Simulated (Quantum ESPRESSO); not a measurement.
# Magnetic state of FeI2 from several starts

Wanted: the moments of FeI2 and the energy of each order that was tried.

Calculated with Quantum ESPRESSO 7.5; PBE with U = 4.5 eV on Fe d (ortho-atomic projectors); plane waves with GBRV 1.5 PBE potentials, no spin-orbit coupling.

The database entry behind the starting cell has ideal inner coordinates that were not refined, so it need not match the best structure at ambient conditions.

### 1. Starting point

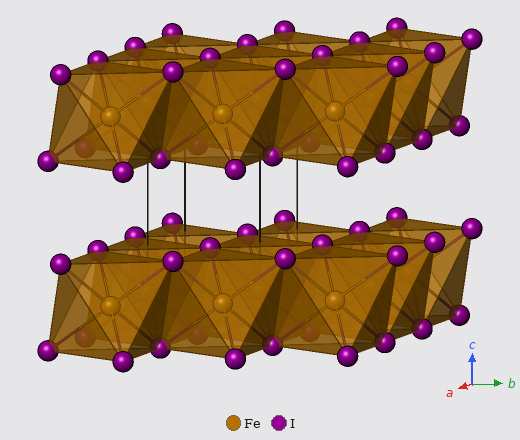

Start, viewed slightly off an axis; iron orange, iodine purple. 2×2×1 cells are drawn. Some periodic images of atoms are drawn too.

The cell comes from the Crystallography Open Database.

### 2. Run 1 (ferro +)

The signs are those of the starting moments on the seeded atoms, the atoms that are given a moment.

pw.in

```
&CONTROL
  calculation = 'scf'
  prefix = 'pwscf'
  outdir = './tmp'
  pseudo_dir = './pseudo'
  disk_io = 'nowf'
/
&SYSTEM
  ibrav = 0
  celldm(1) = 8
  nat = 3
  ntyp = 2
  ecutwfc = 40
  ecutrho = 280
  nbnd = 24
  occupations = 'smearing'
  smearing = 'fd'
  degauss = 0.00367493
  nspin = 2
  starting_magnetization(1) = 0.25
  starting_magnetization(2) = 0
/
&ELECTRONS
  conv_thr = 6d-09
  electron_maxstep = 150
  mixing_beta = 0.3
/
ATOMIC_SPECIES
Fe     55.8450 fe_pbe_v1.5.uspp.F.UPF
I     126.9045 i_pbe_v1.uspp.F.UPF
CELL_PARAMETERS alat
   0.9543116929360    0.0000000000000    0.0000000000000
  -0.4771558464680    0.8264581692137    0.0000000000000
   0.0000000000000    0.0000000000000    1.5944564176530
ATOMIC_POSITIONS crystal
Fe      0.0000000000    0.0000000000    0.0000000000
I       0.3333333333    0.6666666667    0.2500000000
I       0.6666666667    0.3333333333    0.7500000000
K_POINTS automatic
6 6 6 0 0 0
HUBBARD {ortho-atomic}
U Fe-3d 4.5000
```

Run with:

```
$ OMP_NUM_THREADS=1 mpirun -n 4 pw.x -nk 4 -in pw.in > pw.out
```

Log:

```text
Program PWSCF v.7.5 starts

     Message from routine setup:
     using ibrav=0 with symmetry is DISCOURAGED, use correct ibrav instead

     K-points division:     npool     =       4
     Subspace diagonalization in iterative solution of the eigenvalue problem:

     G-vector sticks info
     --------------------
     sticks:   dense  smooth     PW     G-vecs:    dense   smooth      PW
     Sum        1135     649    199                50917    21951    3647

     Using Slab Decomposition

     bravais-lattice index     =            0
     lattice parameter (alat)  =       8.0000  a.u.
     unit-cell volume          =     643.8634 (a.u.)^3
     number of atoms/cell      =            3
     number of atomic types    =            2
     number of electrons       =        30.00
     number of Kohn-Sham states=           24
     kinetic-energy cutoff     =      40.0000  Ry
     charge density cutoff     =     280.0000  Ry
     scf convergence threshold =      6.0E-09
     mixing beta               =       0.3000
     number of iterations used =            8  plain     mixing
     Exchange-correlation= SLA  PW   PBE  PBE
                           (   1   4   3   4   0   0   0)
     Hubbard projectors: ortho-atomic
     Hubbard parameters of DFT+U (Dudarev formulation) in eV:
     U(Fe-3d) =  4.5000

     Internal variables: lda_plus_u =T, lda_plus_u_kind = 0

     Internal variables: orbital_resolved =F, hub_pot_fix =F, apply_U = F

     celldm(1)=   8.000000  celldm(2)=   0.000000  celldm(3)=   0.000000
     celldm(4)=   0.000000  celldm(5)=   0.000000  celldm(6)=   0.000000

     crystal axes: (cart. coord. in units of alat)
               a(1) = (   0.954312   0.000000   0.000000 )
               a(2) = (  -0.477156   0.826458   0.000000 )
               a(3) = (   0.000000   0.000000   1.594456 )

     reciprocal axes: (cart. coord. in units 2 pi/alat)
               b(1) = (  1.047876  0.604991 -0.000000 )
               b(2) = (  0.000000  1.209983  0.000000 )
               b(3) = (  0.000000 -0.000000  0.627173 )

     PseudoPot. # 1 for Fe read from file:
     fe_pbe_v1.5.uspp.F.UPF
     Pseudo is Ultrasoft + core correction, Zval = 16.0
     Generated by new atomic code, or converted to UPF format
     Using radial grid of  861 points,  6 beta functions with:
                l(1) =   0
                l(2) =   0
                l(3) =   1
                l(4) =   1
                l(5) =   2
                l(6) =   2
     Q(r) pseudized with  8 coefficients,  rinner =    1.000   1.000   1.000
                                                       1.000   1.000

     PseudoPot. # 2 for I  read from file:
     i_pbe_v1.uspp.F.UPF
     Pseudo is Ultrasoft + core correction, Zval =  7.0
     Generated by new atomic code, or converted to UPF format
     Using radial grid of  893 points,  6 beta functions with:
                l(1) =   0
                l(2) =   0
                l(3) =   1
                l(4) =   1
                l(5) =   2
                l(6) =   2
     Q(r) pseudized with  8 coefficients,  rinner =    1.500   1.500   1.500
                                                       1.500   1.500

     atomic species   valence    mass     pseudopotential
     Fe               16.00    55.84500     Fe( 1.00)
     I                 7.00   126.90450     I ( 1.00)

     Starting magnetic structure
     atomic species   magnetization
     Fe              0.250
     I               0.000

     12 Sym. Ops., with inversion, found

   Cartesian axes

     site n.     atom                  positions (alat units)
         1        Fe     tau(   1) = (   0.0000000   0.0000000   0.0000000  )
         2        I      tau(   2) = (  -0.0000000   0.5509721   0.3986141  )
         3        I      tau(   3) = (   0.4771558   0.2754861   1.1958423  )

     number of k points=    34  Fermi-Dirac smearing, width (Ry)=  0.0037
                       cart. coord. in units 2pi/alat
        k(    1) = (   0.0000000   0.0000000   0.0000000), wk =   0.0046296
        k(    2) = (   0.0000000   0.0000000   0.1045288), wk =   0.0092593
        k(    3) = (   0.0000000   0.0000000   0.2090577), wk =   0.0092593
        k(    4) = (   0.0000000   0.0000000  -0.3135865), wk =   0.0046296
        k(    5) = (   0.0000000   0.2016638   0.0000000), wk =   0.0277778
        [... 29 further k-points ...]

     Dense  grid:    50917 G-vectors     FFT dimensions: (  45,  45,  72)

     Smooth grid:    21951 G-vectors     FFT dimensions: (  32,  32,  54)

     Check: negative core charge=   -0.000011
     Generating pointlists ...
     new r_m :   0.2805 (alat units)  2.2442 (a.u.) for type    1
     new r_m :   0.2805 (alat units)  2.2442 (a.u.) for type    2

     Initial potential from superposition of free atoms

     starting charge      28.9998, renormalised to      30.0000

     STARTING HUBBARD OCCUPATIONS:

     =================== HUBBARD OCCUPATIONS ===================
     ------------------------ ATOM    1 ------------------------
     Tr[ns(  1)] (up, down, total) =   5.00000  0.00000  5.00000
     Atomic magnetic moment for atom   1 =   5.00000
     [... lines left out ...]
     Number of occupied Hubbard levels =    5.0000

     Atomic wfc used for Hubbard projectors are orthogonalized

     Starting wfcs are   21 randomized atomic wfcs +    3 random wfcs

     Self-consistent Calculation

     iteration #  1     ecut=    40.00 Ry     beta= 0.30
     Davidson diagonalization with overlap
     ethr =  1.00E-02,  avg # of iterations =  5.6

     =================== HUBBARD OCCUPATIONS ===================
     ------------------------ ATOM    1 ------------------------
     Tr[ns(  1)] (up, down, total) =   4.94555  1.10601  6.05157
     Atomic magnetic moment for atom   1 =   3.83954
     [... lines left out ...]
     Number of occupied Hubbard levels =    6.0516

     Threshold (ethr) on eigenvalues was too large:
     Diagonalizing with lowered threshold

     Davidson diagonalization with overlap
     ethr =  5.96E-04,  avg # of iterations =  1.6

     total energy              =    -381.45969137 Ry
     estimated scf accuracy    <       0.19379280 Ry

     total magnetization       =     4.00 Bohr mag/cell
     absolute magnetization    =     4.06 Bohr mag/cell

     iteration #  2     ecut=    40.00 Ry     beta= 0.30
     Davidson diagonalization with overlap
     ethr =  6.46E-04,  avg # of iterations =  2.2

     total energy              =    -381.50139120 Ry
     estimated scf accuracy    <       0.04158058 Ry

     total magnetization       =     4.00 Bohr mag/cell
     absolute magnetization    =     4.02 Bohr mag/cell

     iteration #  3     ecut=    40.00 Ry     beta= 0.30
     Davidson diagonalization with overlap
     ethr =  1.39E-04,  avg # of iterations =  2.0

     total energy              =    -381.51262726 Ry
     estimated scf accuracy    <       0.02062584 Ry

     total magnetization       =     4.00 Bohr mag/cell
     absolute magnetization    =     4.03 Bohr mag/cell

     [... further iterations left out ...]

     iteration # 13     ecut=    40.00 Ry     beta= 0.30
     Davidson diagonalization with overlap
     ethr =  9.85E-09,  avg # of iterations =  3.7

     total energy              =    -381.53252149 Ry
     estimated scf accuracy    <       0.00000354 Ry

     total magnetization       =     4.00 Bohr mag/cell
     absolute magnetization    =     4.03 Bohr mag/cell

     iteration # 14     ecut=    40.00 Ry     beta= 0.30
     Davidson diagonalization with overlap
     ethr =  9.85E-09,  avg # of iterations =  1.5

     total energy              =    -381.53252424 Ry
     estimated scf accuracy    <       0.00000061 Ry

     total magnetization       =     4.00 Bohr mag/cell
     absolute magnetization    =     4.03 Bohr mag/cell

     iteration # 15     ecut=    40.00 Ry     beta= 0.30
     Davidson diagonalization with overlap
     ethr =  2.04E-09,  avg # of iterations =  2.1

     total energy              =    -381.53252481 Ry
     estimated scf accuracy    <          9.3E-09 Ry

     total magnetization       =     4.00 Bohr mag/cell
     absolute magnetization    =     4.03 Bohr mag/cell

     iteration # 16     ecut=    40.00 Ry     beta= 0.30
     Davidson diagonalization with overlap
     ethr =  3.09E-11,  avg # of iterations =  4.4

     Magnetic moment per site  (integrated on atomic sphere of radius R)
     atom   1 (R=0.281)  charge= 14.6374  magn=  3.6195
     atom   2 (R=0.281)  charge=  4.5449  magn=  0.1114
     atom   3 (R=0.281)  charge=  4.5449  magn=  0.1114

     End of self-consistent calculation

     =================== HUBBARD OCCUPATIONS ===================
     ------------------------ ATOM    1 ------------------------
     Tr[ns(  1)] (up, down, total) =   4.95241  1.29937  6.25179
     Atomic magnetic moment for atom   1 =   3.65304
     [... lines left out ...]
     Number of occupied Hubbard levels =    6.2518

     [... lines left out ...]
     the Fermi energy is     5.6369 ev

!    total energy              =    -381.53252503 Ry
     estimated scf accuracy    <          2.4E-09 Ry
     smearing contrib. (-TS)   =      -0.00202041 Ry
     internal energy E=F+TS    =    -381.53050462 Ry

     The total energy is F=E-TS. E is the sum of the following terms:
     one-electron contribution =    -254.72486635 Ry
     hartree contribution      =     136.49437227 Ry
     xc contribution           =    -126.07510398 Ry
     ewald contribution        =    -137.34007813 Ry
     Hubbard energy            =       0.11517157 Ry

     total magnetization       =     4.00 Bohr mag/cell
     absolute magnetization    =     4.03 Bohr mag/cell

     convergence has been achieved in  16 iterations

=------------------------------------------------------------------------------=
   JOB DONE.
=------------------------------------------------------------------------------=
```

It took 71 s on 4 MPI ranks of Intel Xeon at 2.50GHz (Skylake/Cascade Lake), shared host; peak memory 0.59 GiB; 4.6 min of CPU time.

Spin moment in the atom's sphere by atom:

```csv
atom,spin moment in the atom's sphere (μB)
Fe1,3.62
I2,0.11
I3,0.11
```

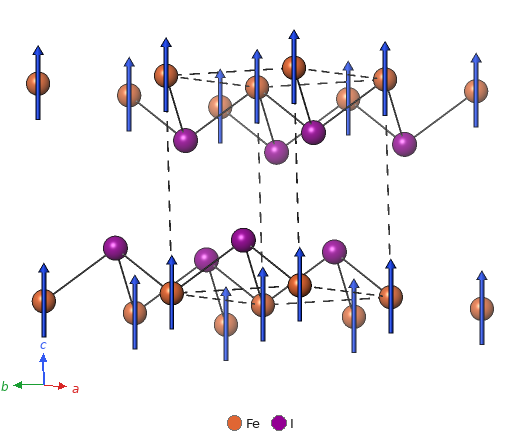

Spin moment in the atom's sphere as arrows, the longest 3.62 μB. Up and down stand for the sign. Arrows give size and sign along the axis of quantisation, drawn up and down the page. Bonds to atoms that aren't drawn are left out. 2×2×1 cells are drawn. Some periodic images of atoms are drawn too.

Numbers from this step:

```yaml
smearing_term_ts: 0.02749 eV
magnetization: 4 μB
absolute_magnetization: 4.031 μB
final_state: ferromagnetic
```

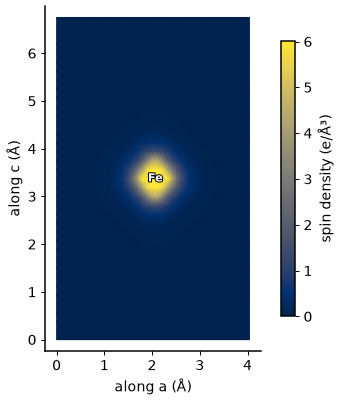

Spin density in the ac plane at fractional y = 0.000, with atoms of Fe within 0.2 Å of it. The map starts off the cell's origin, so that atoms lie inside it.

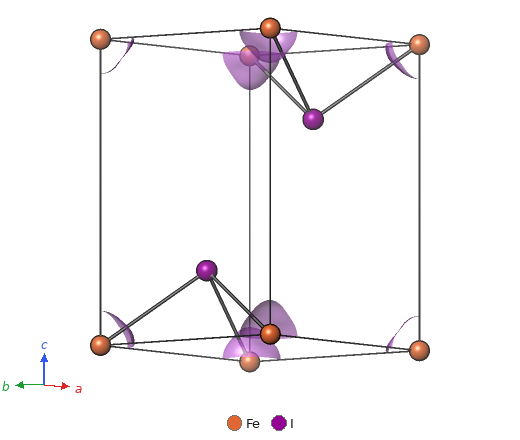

Surface of spin density = 0.5 e/Å³, which holds about 70 % of the integral of its size. Bonds to atoms that aren't drawn are left out.

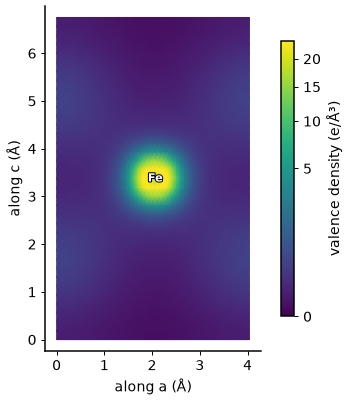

Valence density in the ac plane at fractional y = 0.000, with atoms of Fe within 0.2 Å of it. It is the smooth field of the valence electrons, not physical close to the nuclei. The map starts off the cell's origin, so that atoms lie inside it. The colour scale is stretched toward low values.

(Continued in part 2 of 2.)

[Logs and program files are shortened in this print: banners, set-up blocks, solver, clock and traceback lines can be left out without a mark of their own.]

[Logs are printed without paths, hosts, clocks, repeated set-up lines and the standing remarks that a program may print on its own settings, such as how far it seeks lower states.]

[Hosts, paths, dates, database ids (printed as entryN), source tags and the programs' standing remarks are cut or masked in the printed files.]

[Where a cell is said to come from a database of computed structures, the database is the Materials Project.]
